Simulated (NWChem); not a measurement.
# CH2ClF (chlorofluoromethane): B3LYP/aug-cc-pVDZ

Aim: the vertical electron affinity of CH2ClF (chlorofluoromethane) at B3LYP/aug-cc-pVDZ, from 2 runs. 

Program for the calculation: NWChem 7.3.0.

3 further runs of the same task are left out: 3 set aside as unsound or not needed.

**The experiment to reproduce.**

From NIST CCCBDB, for the gas: dipole moment 1.82 D.

How close the calculation comes is told below.

## (1) The molecule

CH2ClF: 5 atoms, total charge 0, spin state singlet. SMILES: `FCCl`. The shape is that of a PBE0-D4/def2-TZVP optimisation.

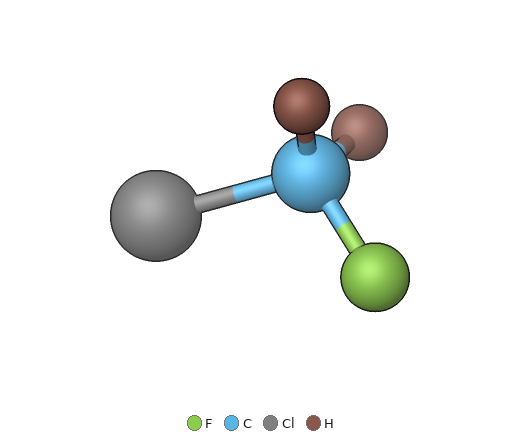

Viewed from a chosen angle; fluorine green, carbon blue, chlorine grey, hydrogen brown.

## (2) Energy and gradient at B3LYP/aug-cc-pVDZ

Contents of input.nw:

```
START input
TITLE "CH2ClF B3LYP"
memory total 2200 mb
GEOMETRY units angstroms noautosym nocenter noautoz
 F    -0.970450    0.560520    0.766500
 C     0.083560    0.089320    0.058070
 Cl   -0.422970   -1.232890   -0.998060
 H     0.832130   -0.302600    0.745580
 H     0.477720    0.885670   -0.572080
END
BASIS "ao basis" spherical bse
 * library aug-cc-pVDZ
END
DFT
 xc b3lyp
 mult 1
 grid fine
 convergence energy 1e-08
 maxiter 100
 mulliken
END
TASK dft gradient
```

On the command line:

```console
$ nwchem input.nw > input.out
```

The log of the run:

```text
[...]
          Wavefunction type:  closed shell.
          No. of atoms     :     5
          No. of electrons :    34
[...]
          Charge           :     0
          Spin multiplicity:     1
[...]
          AO basis - number of functions:    91
[...]
              XC Information
              --------------
                         B3LYP Method XC Potential
                     Hartree-Fock (Exact) Exchange  0.200
                        Slater Exchange Functional  0.800 local
                    Becke 1988 Exchange Functional  0.720 non-local
              Lee-Yang-Parr Correlation Functional  0.810
                  VWN I RPA Correlation Functional  0.190 local
[...]
 d= 0,ls=0.0,diis     1   -599.3018553156 -7.01D+02  1.48D-02  7.30D-01     2.2
[...]
 d= 0,ls=0.0,diis     8   -599.3819351920 -2.24D-09  3.58D-06  2.26D-07    12.9
         Total DFT energy =     -599.381935192018
      One electron energy =    -1028.993480538349
           Coulomb energy =      372.825750698996
    Exchange-Corr. energy =      -44.884101912340
 Nuclear repulsion energy =      101.669896559675
[...]
      Total Density - Mulliken Population Analysis
     ---------------------------------------------
    Atom       Charge   Shell Charges
 -----------   ------   -------------------------------------------------------
    1 F    9     9.36   2.01  0.89  1.03  0.10  3.34  1.87  0.09  0.00  0.02
    2 C    6     5.17   2.02  0.69  0.25  0.02  1.99  0.13 -0.04  0.14 -0.01
    3 Cl  17    17.08   2.00  2.05  0.95  0.96  0.04  6.00  3.10  1.85  0.08  0.03  0.02
    4 H    1     1.19   0.78  0.41  0.01  0.03 -0.03
    5 H    1     1.19   0.78  0.41  0.01  0.03 -0.03
[...]
  wavefunction    = closed shell
                         DFT ENERGY GRADIENTS
    atom               coordinates                        gradient
                 x          y          z           x          y          z
   1 F      -1.833885   1.059229   1.448475    0.012560  -0.005713  -0.008530
   2 C       0.157906   0.168790   0.109736   -0.012539  -0.002139   0.001442
   3 Cl     -0.799297  -2.329824  -1.886060    0.004137   0.010112   0.008007
   4 H       1.572498  -0.571831   1.408942   -0.002818   0.001349  -0.003208
   5 H       0.902760   1.673674  -1.081074   -0.001340  -0.003609   0.002290
[...]
```

Wall time 26 s (1 thread of Intel Xeon 6975P-C (Granite Rapids), shared host); peak memory 0.12 GiB.

## (3) The doublet anion: a single-point energy at UB3LYP/aug-cc-pVDZ

Contents of run.py:

```python
from ase import Atoms
from ase.calculators.nwchem import NWChem

mol = Atoms(['F', 'C', 'Cl', 'H', 'H'], positions=[
    [-0.970450, 0.560520, 0.766500],
    [0.083560, 0.089320, 0.058070],
    [-0.422970, -1.232890, -0.998060],
    [0.832130, -0.302600, 0.745580],
    [0.477720, 0.885670, -0.572080],
])

calc = NWChem(
    label='ch2clf',
    theory='dft',
    memory='2200 mb',
    basis='aug-cc-pVDZ',
    basispar='spherical bse',
    charge=-1,
    dft={'xc': 'b3lyp', 'mult': '2', 'grid': 'fine', 'convergence': 'energy 1e-08', 'iterations': '100', 'mulliken': None},
    task='energy',
)
mol.calc = calc

e = mol.get_potential_energy()
print(f"E = {e:.6f} eV")
```

On the command line:

```console
$ export ASE_NWCHEM_COMMAND="nwchem PREFIX.nwi > PREFIX.nwo"
$ python run.py
```

The log of the run:

```text
E = -16309.473625 eV
```

The calculator wrote ch2clf.nwi:

```
title "ch2clf"

permanent_dir ch2clf

scratch_dir ch2clf

start ch2clf

geometry units angstrom nocenter noautosym noautoz
  F  -9.7045000000000003e-01 5.6052000000000002e-01 7.6649999999999996e-01
  C  8.3559999999999995e-02 8.9319999999999997e-02 5.8069999999999997e-02
  Cl -4.2297000000000001e-01 -1.2328900000000000e+00 -9.9805999999999995e-01
  H  8.3213000000000004e-01 -3.0259999999999998e-01 7.4558000000000002e-01
  H  4.7771999999999998e-01 8.8566999999999996e-01 -5.7208000000000003e-01
end

charge -1

memory 2200 mb

basis spherical bse noprint
   * library aug-cc-pVDZ
end

dft
  xc b3lyp
  mult 2
  grid fine
  convergence energy 1e-08
  iterations 100
  mulliken
end

task dft energy
```

ch2clf.nwo:

```text
Northwest Computational Chemistry Package (NWChem) 7.3.0
             --------------------------------------------------------

           Job information
           ---------------

    nwchem branch   = 7.3.0
    use scalapack   = T
    input           = ch2clf.nwi
    prefix          = ch2clf.
    data base       = ch2clf/ch2clf.db
    status          = startup
    nproc           =        1

           Memory information
           ------------------

    heap     =     72089598 doubles =      550.0 Mbytes
    stack    =     72089595 doubles =      550.0 Mbytes
    global   =    144179200 doubles =     1100.0 Mbytes (distinct from heap & stack)
    total    =    288358393 doubles =     2200.0 Mbytes
    verify   = yes
    hardfail = no

           Directory information
           ---------------------

  0 permanent = ch2clf
  0 scratch   = ch2clf

[... 94 lines left out ...]
  convergence criterion.
[... 17 lines left out ...]
          Convergence on gradient requested:  5.00D-04
[... 27 lines left out ...]
          Convergence aids based upon iterative change in
[... 30 lines left out ...]
 1-e energy   =   -1057.811770
[... 53 lines left out ...]
         Total DFT energy =     -599.362105649425
[... 2 lines left out ...]
    Exchange-Corr. energy =      -44.977337235373
[... 647 lines left out ...]
                     DFT Final Beta Molecular Orbital Analysis
[... 727 lines left out ...]
   alpha     91
    beta     91
 overlap   1.000

     --------------------------
     Expectation value of S2:
     --------------------------
      <S2> =      0.7501 (Exact =     0.7500)

 center of mass
 --------------
 x =  -0.85906737 y =  -0.85626925 z =  -0.54112681

 moments of inertia (a.u.)
 ------------------
         312.447510082744          20.856091161379          27.895380236758
          20.856091161379         187.344924014299        -148.895195980530
          27.895380236758        -148.895195980530         204.455409666062

     Multipole analysis of the density
     ---------------------------------

     L   x y z        total         alpha         beta         nuclear
     -   - - -        -----         -----         ----         -------
     0   0 0 0     -1.000000    -18.000000    -17.000000     34.000000

     1   1 0 0     -1.719220     11.180685     13.770422    -26.670326
[... 8 lines of this table left out ...]
     2   0 0 2    -37.305137    -69.050806    -50.835915     82.581584

 Task  times  cpu:       28.2s     wall:       28.2s
 Total times  cpu:       28.2s     wall:       28.2s
```

Wall time 29 s (1 thread of Intel Xeon 6975P-C (Granite Rapids), shared host); peak memory 0.12 GiB.

## (4) Results

At B3LYP/aug-cc-pVDZ:

| quantity | value |
| --- | --- |
| singlet CH2ClF: total energy | -599.38194 Eh |
| singlet CH2ClF: dipole moment | 1.82 D |
| singlet CH2ClF: HOMO energy | -8.64 eV |
| singlet CH2ClF: LUMO energy | -0.42 eV |
| singlet CH2ClF: HOMO–LUMO gap | 8.23 eV |
| singlet CH2ClF: largest force on an atom | 0.834 eV/Å |
| doublet anion: total energy | -599.36211 Eh |
| doublet anion: HOMO energy (highest over α and β) | 1.66 eV |
| doublet anion: LUMO energy (lowest over α and β) | 2.68 eV |
| doublet anion: ⟨S²⟩ | 0.750 |
| vertical electron affinity (to the doublet anion) | -0.540 eV |

The anion lies 0.54 eV (52.1 kJ/mol) above the neutral: the electron isn't bound at this level, and such a value depends on the basis. The largest force (singlet CH2ClF) is 0.83 eV/Å: the shape isn't a stationary point for this species at this level. At B3LYP/aug-cc-pVDZ: The measured dipole moment is 1.82 D (NIST CCCBDB); the computed value is within 0.01 D. Mulliken charges (doublet anion) run from -1.55 on H4 to +2.88 on C2; in a basis this large or diffuse they mean little. The HOMO (doublet anion) lies at positive energy, 1.66 eV; only total energies tell whether the electron is bound.
